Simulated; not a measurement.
**SiH2 (singlet): correlated methods under varied settings at scale of all distances = 1.322**

Aim: run SiH2 (singlet) at one geometry under a spread of methods and options, and see what each costs and gives.

Program: an electronic-structure code, Gaussian basis. Level of theory: the settings change from run to run. These are calculated values, not measurements.

16 further runs of the same task are left out: 2 for a mislabelled method, 10 that didn't finish, 4 set aside as unsound or not needed.

### 1 The geometry

The geometry derives from a PBE0/def2-TZVP stationary point (not a proven minimum). All distances are scaled together.

3 atoms, charge 0, spin multiplicity 1.

Atoms are counted from 1 here; the program's logs count them from 0.

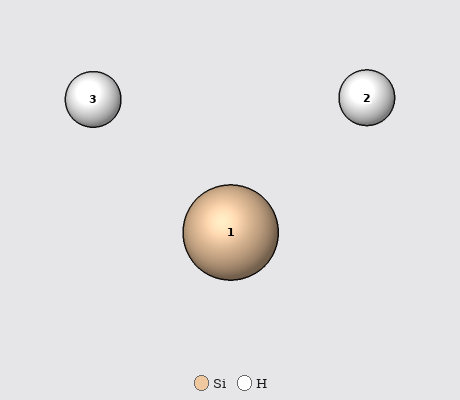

The geometry (silicon light orange, hydrogen white); atoms are numbered from 1 in the order of the file.

### 2 CCSD/cc-pVDZ

The input, in.yaml:

```yaml
crystal:
  periodic: [false, false, false]
  atoms:
    - {symbol: Si, position_ang: [0.000000, -0.094493, 0.000000]}
    - {symbol: H, position_ang: [0.000000, 1.316483, -1.440996]}
    - {symbol: H, position_ang: [0.000000, 1.316483, 1.440996]}
basis:
  gaussian: {orbitals: cc-pVDZ}
magnetization: {spin_polarized: true, initial_magnetization: 0}
hamiltonian: {xc: {name: PBE0}}
correlation: {method: ccsd, electrons: outside_noble_gas}
```

On the command line:

```
$ dft run in.yaml --threads 1 --pin off --events-out ev --progress --plain --max-ram 2393MiB
```

The log of the run:

```text
Functional definition: PBE0
  name "PBE0"
  cite "Adamo & Barone, J. Chem. Phys. 110, 6158 (1999) doi:10.1063/1.478522"
  cite "Perdew, Burke & Ernzerhof, Phys. Rev. Lett. 77, 3865 (1996) doi:10.1103/PhysRevLett.77.3865"
  parent pbe
  parameter a = 0.25
  parameter kappa = 0.804
  parameter beta = 0.06672455060314922
  exchange = (1 - a)*pbe_x(kappa = kappa, mu = beta*pi^2/3) + a*exact_x
  correlation = pbe_c(beta = beta)
275 factors; integrals over basis functions are off by at most 9.2e-4 eV
mean field evaluation 1: about -7901.8304 eV, gradient 7.4e0 eV
mean field evaluation 2: about -7901.8292 eV, gradient 7.4e0 eV
mean field evaluation 4: about -7902.4807 eV, gradient 2.9e-1 eV
mean field evaluation 8: about -7902.4814 eV, gradient 1.0e-3 eV
mean field evaluation 16: about -7902.3481 eV, gradient 1.0e0 eV
mean field -7902.48138848 eV, -290.4108345323 hartree, gradient 5.7e-7 eV, S^2 0.000000; 2 other end points of the search recorded, 0 dependent functions left out
5 core orbitals not correlated: weight in the atoms' cores, before any rotation towards them, 1.000 or more for the frozen orbitals, at most 0.000 for the correlated occupied ones
reference -7889.44861061 eV, -289.9318887797 hartree; 3, 3 occupied and 20, 20 virtual orbitals, 275 factors
second order -2.68746879 eV of doubles, -0.12267189 eV of singles
cycle   1  -3.30751728 eV  change   -5.0e-1 eV  update   7.6e-2
cycle   2  -3.59413618 eV  change   -2.9e-1 eV  update   3.5e-2
cycle   3  -3.61998767 eV  change   -2.6e-2 eV  update   9.9e-3
cycle   4  -3.62276435 eV  change   -2.8e-3 eV  update   3.5e-3
cycle   5  -3.62254826 eV  change    2.2e-4 eV  update   1.2e-3
cycle   6  -3.62215141 eV  change    4.0e-4 eV  update   3.7e-4
cycle   7  -3.62231187 eV  change   -1.6e-4 eV  update   1.2e-4
cycle   8  -3.62232459 eV  change   -1.3e-5 eV  update   3.0e-5
cycle   9  -3.62231090 eV  change    1.4e-5 eV  update   1.0e-5
cycle  10  -3.62231748 eV  change   -6.6e-6 eV  update   3.2e-6
Total energy: -7893.07092810 eV, -290.0650064919 hartree
```

Run time: 0.87 s. Hardware: 1 thread of Arm Neoverse V1, shared host.

From the report: ⟨S²⟩ of the determinant 0.000 (pure singlet: 0.00); correlation -3.6223 eV; T1 0.009; largest double amplitude 0.09. The orbitals are Kohn-Sham ones, so correlation energy and T1 don't compare with those on Hartree-Fock orbitals.

### 3 BCCD on UHF/cc-pVDZ

Changes to in.yaml since step 2:

```diff
@@ -9,3 +9,2 @@
 magnetization: {spin_polarized: true, initial_magnetization: 0}
-hamiltonian: {xc: {name: PBE0}}
-correlation: {method: ccsd, electrons: outside_noble_gas}
+correlation: {method: bccd, electrons: outside_noble_gas}
```

Launched as before.

The log of the run:

```text
Functional definition: HF
  name "HF"
  cite "Fock, Z. Phys. 61, 126 (1930) doi:10.1007/BF01340294"
  parent pbe
  exchange = exact_x
  correlation = 0
275 factors; integrals over basis functions are off by at most 9.2e-4 eV
mean field evaluation 1: about -7889.0663 eV, gradient 6.3e0 eV
mean field evaluation 2: about -7889.0674 eV, gradient 6.3e0 eV
mean field evaluation 4: about -7889.6289 eV, gradient 5.5e-1 eV
mean field evaluation 8: about -7889.6351 eV, gradient 2.1e-4 eV
mean field evaluation 16: about -7889.6542 eV, gradient 8.6e-6 eV
mean field evaluation 32: about -7889.6345 eV, gradient 6.0e-3 eV
mean field evaluation 64: about -7887.9309 eV, gradient 3.8e0 eV
mean field evaluation 96: about -7888.5609 eV, gradient 4.9e-1 eV
mean field evaluation 128: about -7888.5753 eV, gradient 6.7e-4 eV
mean field -7889.65421973 eV, -289.9394447753 hartree, gradient 8.6e-6 eV, S^2 0.190329; 11 other end points of the search recorded, 0 dependent functions left out
determinant -7889.65421973 eV, -289.9394447753 hartree, with singles and doubles -7893.09819616 eV, -290.0660085747 hartree
determinant -7888.57531850 eV, -289.8997958865 hartree, with singles and doubles -7891.39676941 eV, -290.0034822948 hartree
determinant -7887.77230459 eV, -289.8702856695 hartree, with singles and doubles -7890.53779457 eV, -289.9719155520 hartree
5 core orbitals not correlated: weight in the atoms' cores, before any rotation towards them, 1.000 or more for the frozen orbitals, at most 0.000 for the correlated occupied ones
reference -7889.65421973 eV, -289.9394447753 hartree; 3, 3 occupied and 20, 20 virtual orbitals, 275 factors
second order -2.40078384 eV of doubles, -0.00000000 eV of singles
cycle   1  -3.47762968 eV  change   -3.4e-2 eV  update   2.2e-2
cycle   2  -3.45692008 eV  change    2.1e-2 eV  update   1.1e-2
cycle   3  -3.44763465 eV  change    9.3e-3 eV  update   6.9e-3
cycle   4  -3.44702737 eV  change    6.1e-4 eV  update   4.8e-3
cycle   5  -3.44840873 eV  change   -1.4e-3 eV  update   3.2e-3
cycle   6  -3.44880310 eV  change   -3.9e-4 eV  update   1.6e-3
cycle   7  -3.44882008 eV  change   -1.7e-5 eV  update   6.2e-4
cycle   8  -3.44881038 eV  change    9.7e-6 eV  update   2.2e-4
cycle   9  -3.44874390 eV  change    6.6e-5 eV  update   7.8e-5
cycle  10  -3.44870075 eV  change    4.3e-5 eV  update   3.5e-5
cycle  11  -3.44869611 eV  change    4.6e-6 eV  update   1.5e-5
cycle  12  -3.44870354 eV  change   -7.4e-6 eV  update   4.9e-6
Total energy: -7893.10292326 eV, -290.0661822926 hartree
```

It took 0.81 s on 1 thread of Arm Neoverse V1, shared host.

From the report: ⟨S²⟩ of the determinant 0.190 (pure singlet: 0.00); correlation -3.4487 eV; largest double amplitude 0.09.

### 4 CCSD(T) on RHF/cc-pVDZ

Changes to in.yaml since step 3:

```diff
@@ -8,3 +8,4 @@
   gaussian: {orbitals: cc-pVDZ}
-magnetization: {spin_polarized: true, initial_magnetization: 0}
-correlation: {method: bccd, electrons: outside_noble_gas}
+magnetization: {spin_polarized: false}
+correlation: {method: ccsd_t, electrons: outside_noble_gas, diis_vectors: 12}
+accuracy: high
```

The command is unchanged.

The log of the run:

```text
Functional definition: HF
  name "HF"
  cite "Fock, Z. Phys. 61, 126 (1930) doi:10.1007/BF01340294"
  parent pbe
  exchange = exact_x
  correlation = 0
538 factors; integrals over basis functions are off by at most 2.9e-9 eV
mean field evaluation 1: about -7889.0654 eV, gradient 8.9e0 eV
mean field evaluation 2: about -7889.0667 eV, gradient 8.9e0 eV
mean field evaluation 4: about -7889.6288 eV, gradient 7.8e-1 eV
mean field evaluation 8: about -7889.6351 eV, gradient 8.4e-4 eV
mean field evaluation 16: about -7889.5922 eV, gradient 2.4e0 eV
mean field -7889.63510236 eV, -289.9387422249 hartree, gradient 1.5e-8 eV, S^2 0.000000; 0 other end points of the search recorded, 0 dependent functions left out; unrestricted orbitals would lower it
5 core orbitals not correlated: weight in the atoms' cores, before any rotation towards them, 1.000 or more for the frozen orbitals, at most 0.000 for the correlated occupied ones
reference -7889.63510236 eV, -289.9387422249 hartree; 3, 3 occupied and 20, 20 virtual orbitals, 538 factors
second order -2.51975635 eV of doubles, -0.00000000 eV of singles
cycle   1  -3.09957682 eV  change   -5.8e-1 eV  update   8.3e-2
cycle   2  -3.45052729 eV  change   -3.5e-1 eV  update   4.0e-2
cycle   3  -3.47205543 eV  change   -2.2e-2 eV  update   1.0e-2
cycle   4  -3.47607054 eV  change   -4.0e-3 eV  update   3.5e-3
cycle   5  -3.47608553 eV  change   -1.5e-5 eV  update   1.4e-3
cycle   6  -3.47549094 eV  change    5.9e-4 eV  update   4.5e-4
cycle   7  -3.47582322 eV  change   -3.3e-4 eV  update   1.3e-4
cycle   8  -3.47579503 eV  change    2.8e-5 eV  update   3.2e-5
cycle   9  -3.47577475 eV  change    2.0e-5 eV  update   1.2e-5
cycle  10  -3.47578876 eV  change   -1.4e-5 eV  update   3.7e-6
cycle  11  -3.47578561 eV  change    3.2e-6 eV  update   1.0e-6
cycle  12  -3.47578478 eV  change    8.3e-7 eV  update   3.6e-7
cycle  13  -3.47578542 eV  change   -6.4e-7 eV  update   1.3e-7
cycle  14  -3.47578528 eV  change    1.4e-7 eV  update   5.3e-8
cycle  15  -3.47578535 eV  change   -6.9e-8 eV  update   3.6e-8
cycle  16  -3.47578534 eV  change    1.1e-8 eV  update   2.5e-8
cycle  17  -3.47578519 eV  change    1.5e-7 eV  update   1.2e-7
cycle  18  -3.47578511 eV  change    7.3e-8 eV  update   5.2e-8
cycle  19  -3.47578511 eV  change  -6.3e-11 eV  update   9.0e-9
cycle  20  -3.47578511 eV  change    3.3e-9 eV  update   3.7e-9
cycle  21  -3.47578511 eV  change    1.7e-9 eV  update   1.8e-9
cycle  22  -3.47578511 eV  change   9.6e-10 eV  update   1.0e-9
cycle  23  -3.47578511 eV  change   5.8e-10 eV  update  4.3e-10
perturbative correction -0.10018199 eV, -0.0036816204 hartree
Total energy: -7893.21106946 eV, -290.0701565919 hartree
```

It took 0.42 s on 1 thread of Arm Neoverse V1, shared host.

From the report: correlation -3.5760 eV; T1 0.023; largest double amplitude 0.09.

### 5 MP2 on UHF/def2-TZVP

The input, in.yaml:

```yaml
crystal:
  periodic: [false, false, false]
  atoms:
    - {symbol: Si, position_ang: [0.000000, -0.094493, 0.000000]}
    - {symbol: H, position_ang: [0.000000, 1.316483, -1.440996]}
    - {symbol: H, position_ang: [0.000000, 1.316483, 1.440996]}
basis:
  gaussian: {orbitals: def2-TZVP}
magnetization: {spin_polarized: true, initial_magnetization: 0}
correlation: {method: mp2, electrons: outside_noble_gas}
```

Launched as before.

The log of the run:

```text
Functional definition: HF
  name "HF"
  cite "Fock, Z. Phys. 61, 126 (1930) doi:10.1007/BF01340294"
  parent pbe
  exchange = exact_x
  correlation = 0
318 factors; integrals over basis functions are off by at most 7.9e-4 eV
mean field evaluation 1: about -7889.1278 eV, gradient 6.6e0 eV
mean field evaluation 2: about -7889.1290 eV, gradient 6.6e0 eV
mean field evaluation 4: about -7889.7409 eV, gradient 7.5e-1 eV
mean field evaluation 8: about -7889.7500 eV, gradient 1.9e-3 eV
mean field evaluation 16: about -7889.7759 eV, gradient 4.3e-1 eV
mean field evaluation 32: about -7889.7500 eV, gradient 4.7e-7 eV
mean field -7889.78037231 eV, -289.9440807973 hartree, gradient 2.4e-6 eV, S^2 0.235768; 8 other end points of the search recorded, 0 dependent functions left out
5 core orbitals not correlated: weight in the atoms' cores, before any rotation towards them, 1.000 or more for the frozen orbitals, at most 0.000 for the correlated occupied ones
reference -7889.78037231 eV, -289.9440807973 hartree; 3, 3 occupied and 41, 41 virtual orbitals, 318 factors
second order -2.71442298 eV of doubles, -0.00000000 eV of singles
Total energy: -7892.49479529 eV, -290.0438340018 hartree
```

Wall time 0.42 s (1 thread of Arm Neoverse V1, shared host).

From the report: ⟨S²⟩ of the determinant 0.236 (pure singlet: 0.00).

(Continued in part 2 of 2.)
